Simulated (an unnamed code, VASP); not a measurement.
**Cross-check of BiBrO between VASP and the unnamed code**

One calculation is typed for both programs; each brings its own data sets and cutoff. How far apart do they land?

Program: the unnamed code. Level of theory: plane waves, with VASP 6.6.1 beside it; band structure at PBE0. Results are calculated unless marked as measured.

The database entry behind the starting cell differs from later determinations by our own check (0.1 to 0.3 % short, probably kX units), so it need not match the best structure at ambient conditions.

### Step 1. Set-up

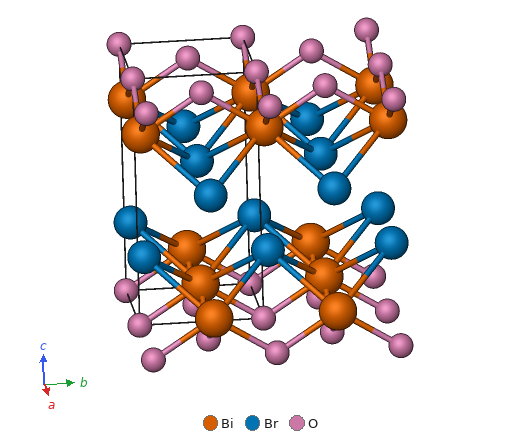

Start, viewed slightly off an axis; bismuth orange, bromine blue, oxygen pink. 2×2×1 cells are drawn. Some periodic images of atoms are drawn too.

### Step 2. VASP: band structure, PBE0

Levels along a path test the potential and the projectors away from the mesh points.

Lines of VASP's logs that name or quote its potential files are left out.

Contents of INCAR:

```
SYSTEM = BiBrO
PREC = Accurate
ENCUT = 520
EDIFF = 1E-06
NELM = 100
ISMEAR = 0
SIGMA = 0.02
LREAL = .FALSE.
ALGO = Normal
LHFCALC = .TRUE.
AEXX = 0.25
GGA = PE
LASPH = .TRUE.
NBANDS = 34
PRECFOCK = Fast
HFRCUT = -1
LORBIT = 11
LWAVE = .FALSE.
LCHARG = .FALSE.
KPAR = 4
```

Contents of POSCAR:

```
BiBrO
1.0
    3.9160000000      0.0000000000      0.0000000000
    0.0000000000      3.9160000000      0.0000000000
    0.0000000000      0.0000000000      8.0770000000
Bi Br O
2 2 2
Direct
    0.0000000000      0.5000000000      0.1540000000
    0.5000000000      0.0000000000      0.8460000000
    0.0000000000      0.5000000000      0.6530000000
    0.5000000000      0.0000000000      0.3470000000
    0.0000000000      0.0000000000      0.0000000000
    0.5000000000      0.5000000000      0.0000000000
```

Contents of KPOINTS:

```
Automatic mesh
0
Gamma
4 4 2
0 0 0
```

Contents of KPOINTS_OPT:

```
Line mode
6
Line-mode
Reciprocal
  0.00000000   0.00000000   0.00000000 GAMMA
  0.00000000   0.50000000   0.00000000 X

  0.00000000   0.50000000   0.00000000 X
  0.50000000   0.50000000   0.00000000 M

  0.50000000   0.50000000   0.00000000 M
  0.00000000   0.00000000   0.00000000 GAMMA

  0.00000000   0.00000000   0.00000000 GAMMA
  0.00000000   0.00000000   0.50000000 Z

  0.00000000   0.00000000   0.50000000 Z
  0.00000000   0.50000000   0.50000000 R

  0.00000000   0.50000000   0.50000000 R
  0.50000000   0.50000000   0.50000000 A

  0.50000000   0.50000000   0.50000000 A
  0.00000000   0.00000000   0.50000000 Z

  0.00000000   0.50000000   0.00000000 X
  0.00000000   0.50000000   0.50000000 R

  0.50000000   0.50000000   0.00000000 M
  0.50000000   0.50000000   0.50000000 A
```

Potentials, in the order of the species: Bi_d, Br and O (PBE family, release 64).

Command:

```console
> mpirun -np 8 vasp_std
```

Numbers of over 12 decimals in the logs are rounded to 6 here.

What it wrote:

```text
[banner, memory and clock lines left out]
running    8 mpi-ranks, on    1 nodes
 distrk:  each k-point on    2 cores,    4 groups
 distr:  one band on    1 cores,    2 groups

 POSCAR found type information on POSCAR BiBrO
 POSCAR found :  3 types and       6 ions
|                                                                             |
|           W    W    AA    RRRRR   N    N  II  N    N   GGGG   !!!           |
|           W    W   A  A   R    R  NN   N  II  NN   N  G    G  !!!           |
|           W    W  A    A  R    R  N N  N  II  N N  N  G       !!!           |
|           W WW W  AAAAAA  RRRRR   N  N N  II  N  N N  G  GGG   !            |
|           WW  WW  A    A  R   R   N   NN  II  N   NN  G    G                |
|           W    W  A    A  R    R  N    N  II  N    N   GGGG   !!!           |
|                                                                             |
|     For optimal performance we recommend to set                             |
|       NCORE = 2 up to number-of-cores-per-socket                            |
|     NCORE specifies how many cores store one orbital (NPAR=cpu/NCORE).      |
|     This setting can greatly improve the performance of VASP for DFT.       |
|     The default, NCORE=1 might be grossly inefficient on modern             |
|     multi-core architectures or massively parallel machines. Do your        |
|     Unfortunately you need to use the default for GW and RPA                |
|     calculations (for HF NCORE is supported but not extensively tested      |
|     yet).                                                                   |
|                                                                             |

 LDA part: xc-table for (Slater+PW92), standard interpolation
 found WAVECAR, reading the header
 POSCAR, INCAR and KPOINTS ok, starting setup
 FFT: planning ... GRIDC
 FFT: planning ... GRID_SOFT
 FFT: planning ... GRID
 HFRCUT set to (new)   9.817455
 reading WAVECAR
 the WAVECAR file was read successfully
 initial charge from wavefunction
 entering main loop
       N       E                     dE             d eps       ncg     rms          rms(c)
DAV:   1    -0.373385637577E+02   -0.37339E+02   -0.13874E+00  1030   0.106E+01    0.167E+00
DAV:   2    -0.373429440410E+02   -0.43803E-02   -0.21528E-01   904   0.329E+00    0.116E+00
DAV:   3    -0.373326052165E+02    0.10339E-01   -0.72286E-02  1138   0.173E+00    0.700E-01
DAV:   4    -0.373315537691E+02    0.10514E-02   -0.86606E-03   856   0.645E-01    0.415E-01
DAV:   5    -0.373310068580E+02    0.54691E-03   -0.55621E-03  1100   0.515E-01    0.228E-01
DAV:   6    -0.373310796257E+02   -0.72768E-04   -0.69739E-04   888   0.158E-01    0.152E-01
DAV:   7    -0.373309642877E+02    0.11534E-03   -0.14114E-04  1172   0.109E-01    0.866E-02
DAV:   8    -0.373309696011E+02   -0.53134E-05   -0.10934E-04   880   0.566E-02    0.483E-02
DAV:   9    -0.373309642262E+02    0.53749E-05   -0.10299E-05   908   0.313E-02    0.260E-02
DAV:  10    -0.373309648818E+02   -0.65566E-06   -0.91526E-06   778   0.193E-02
   1 F= -.37330965E+02 E0= -.37330965E+02  d E =-.566162E-21
 Start KPOINTS_OPT (optional k-point list driver)
k-point batch [1-12\54]
       N       E                     dE             ncg
DAV:   1     0.291486368188E+04   -0.11657E+05      816
DAV:   2    -0.487885741561E+04   -0.77937E+04      840
DAV:   3    -0.622614664094E+04   -0.13473E+04      936
DAV:   4    -0.634993506682E+04   -0.12379E+03      922
DAV:   5    -0.635449304320E+04   -0.45580E+01     1114
DAV:   6    -0.635463201012E+04   -0.13897E+00     1048
DAV:   7    -0.635463585356E+04   -0.38434E-02     1174
DAV:   8    -0.635463597259E+04   -0.11903E-03      994
DAV:   9    -0.635463597552E+04   -0.29302E-05      672
DAV:  10    -0.635463597566E+04   -0.13934E-06      656
[...]
k-point batch [49-54\54]
       N       E                     dE             ncg
DAV:   1     0.104620725952E+05   -0.10793E+05      408
DAV:   2     0.654741748609E+04   -0.39147E+04      448
DAV:   3     0.596314272080E+04   -0.58427E+03      480
DAV:   4     0.592556616457E+04   -0.37577E+02      464
DAV:   5     0.592430791500E+04   -0.12582E+01      546
DAV:   6     0.592427363191E+04   -0.34283E-01      546
DAV:   7     0.592427277240E+04   -0.85951E-03      564
DAV:   8     0.592427275818E+04   -0.14221E-04      516
DAV:   9     0.592427275798E+04   -0.20314E-06      332
```

OUTCAR, selected parts (step 2):

```text
ion  position               nearest neighbor table
   1  0.000  0.500  0.154-   5 2.32   6 2.32   5 2.32   6 2.32   4 3.18   4 3.18   4 3.18   4 3.18
                             2 3.72   2 3.72   2 3.72   2 3.72
   2  0.500  0.000  0.846-   5 2.32   6 2.32   6 2.32   5 2.32   3 3.18   3 3.18   3 3.18   3 3.18
                             1 3.72   1 3.72   1 3.72   1 3.72
   3  0.000  0.500  0.653-   2 3.18   2 3.18   2 3.18   2 3.18
   4  0.500  0.000  0.347-   1 3.18   1 3.18   1 3.18   1 3.18
   5  0.000  0.000  0.000-   1 2.32   2 2.32   1 2.32   2 2.32
   6  0.500  0.500  0.000-   1 2.32   2 2.32   2 2.32   1 2.32

  LATTYP: Found a simple tetragonal cell.
 ALAT       =     3.9160000000
 C/A-ratio  =     2.0625638407

 Subroutine GETGRP returns: Found 16 space group operations
 (whereof  8 operations were pure point group operations)

The static configuration has the point symmetry D_2d.
 The point group associated with its full space group is D_4h.

 Found     12 irreducible k-points:

   k-points           NKPTS =     12   k-points in BZ     NKDIM =     32   number of bands    NBANDS=     34

   dimension x,y,z NGX =    30 NGY =   30 NGZ =   60
   dimension x,y,z NGXF=    60 NGYF=   60 NGZF=  120

   ENCUT  =  520.0 eV  38.22 Ry    6.18 a.u.   7.28  7.28 15.02*2*pi/ulx,y,z

   NELECT =      56.0000    total number of electrons

 k-points in reciprocal lattice and weights: Automatic mesh
   0.00000000  0.00000000  0.00000000       0.031
   0.25000000  0.00000000  0.00000000       0.125
   0.50000000  0.00000000  0.00000000       0.062
   0.25000000  0.25000000  0.00000000       0.125
   0.50000000  0.25000000  0.00000000       0.125
   0.50000000  0.50000000  0.00000000       0.031
   0.00000000  0.00000000  0.50000000       0.031
   0.25000000  0.00000000  0.50000000       0.125
   0.50000000  0.00000000  0.50000000       0.062
   0.25000000  0.25000000  0.50000000       0.125
   0.50000000  0.25000000  0.50000000       0.125
   0.50000000  0.50000000  0.50000000       0.031

  exchange ACFDT corr.  =         0.00000000  see jH, gK, PRB 81, 115126

 average (electrostatic) potential at core
       1 -99.6950       2 -99.6950       3 -55.7105       4 -55.7105       5 -63.4610
       6 -63.4610

 E-fermi :   3.2428

 k-point     1 :       0.0000    0.0000    0.0000
  band No.  band energies     occupation
    ...
     24       1.9781      2.00000
     25       1.9781      2.00000
     26       2.2895      2.00000
     27       2.2895      2.00000
     28       2.4876      2.00000
     29       7.2304      0.00000
     30       8.1654      0.00000
     31       9.9845      0.00000
     32       9.9845      0.00000
     33      11.8298      0.00000
    ...

 k-point     2 :       0.2500    0.0000    0.0000
  band No.  band energies     occupation
    ...
     24       2.1852      2.00000
     25       2.4517      2.00000
     26       2.6411      2.00000
     27       2.7242      2.00000
     28       3.0461      2.00000
     29       8.8887      0.00000
     30       9.1741      0.00000
     31       9.1953      0.00000
     32       9.7174      0.00000
     33      10.3106      0.00000
    ...

 k-point     3 :       0.5000    0.0000    0.0000
  band No.  band energies     occupation
    ...
     24       1.9302      2.00000
     25       2.5325      2.00000
     26       2.5325      2.00000
     27       3.0844      2.00000
     28       3.0844      2.00000
     29       9.3045      0.00000
     30       9.3045      0.00000
     31       9.8920      0.00000
     32       9.8920      0.00000
     33      10.5298      0.00000
    ...

  energy-cutoff  :      520.00
  volume of cell :      123.86
      direct lattice vectors                 reciprocal lattice vectors
     3.916000000  0.000000000  0.000000000     0.255362615  0.000000000  0.000000000
     0.000000000  3.916000000  0.000000000     0.000000000  0.255362615  0.000000000
     0.000000000  0.000000000  8.077000000     0.000000000  0.000000000  0.123808345

 POSITION                                       TOTAL-FORCE (eV/Angst)
 -----------------------------------------------------------------------------------
      0.00000      1.95800      1.24386        -0.000000      0.000000     -0.062204
      1.95800      0.00000      6.83314        -0.000000      0.000000      0.062204
      0.00000      1.95800      5.27428         0.000000     -0.000000      0.145300
      1.95800      0.00000      2.80272        -0.000000      0.000000     -0.145300
      0.00000      0.00000      0.00000         0.000000      0.000000     -0.000000
      1.95800      1.95800      0.00000        -0.000000     -0.000000     -0.000000
 -----------------------------------------------------------------------------------
    total drift:                                0.000014      0.000014      0.000001

  FREE ENERGIE OF THE ION-ELECTRON SYSTEM (eV)
  ---------------------------------------------------
  free  energy   TOTEN  =       -37.3309648818 eV

  energy  without entropy=      -37.3309648818  energy(sigma->0) =      -37.33096488

 total charge
# of ion       s       p       d       tot
------------------------------------------
    1        1.704   0.791  10.018  12.513
    2        1.704   0.791  10.018  12.513
    3        1.608   3.288   0.011   4.906
    4        1.608   3.288   0.011   4.906
    5        1.578   3.452   0.000   5.030
    6        1.578   3.452   0.000   5.030
--------------------------------------------------
tot          9.779  15.060  20.057  44.897

[... 3 further parts left out ...]
```

(Part 1 of 2 ends here.)

[Lines on the potential files, build, host, timing and source positions are cut from VASP's logs without a mark.]

[Logs are printed without paths, hosts, clocks, repeated set-up lines and the standing remarks that a program may print on its own settings, such as how far it seeks lower states.]

[Hosts, paths, dates, database ids (printed as entryN), source tags and the programs' standing remarks are cut or masked in the printed files.]
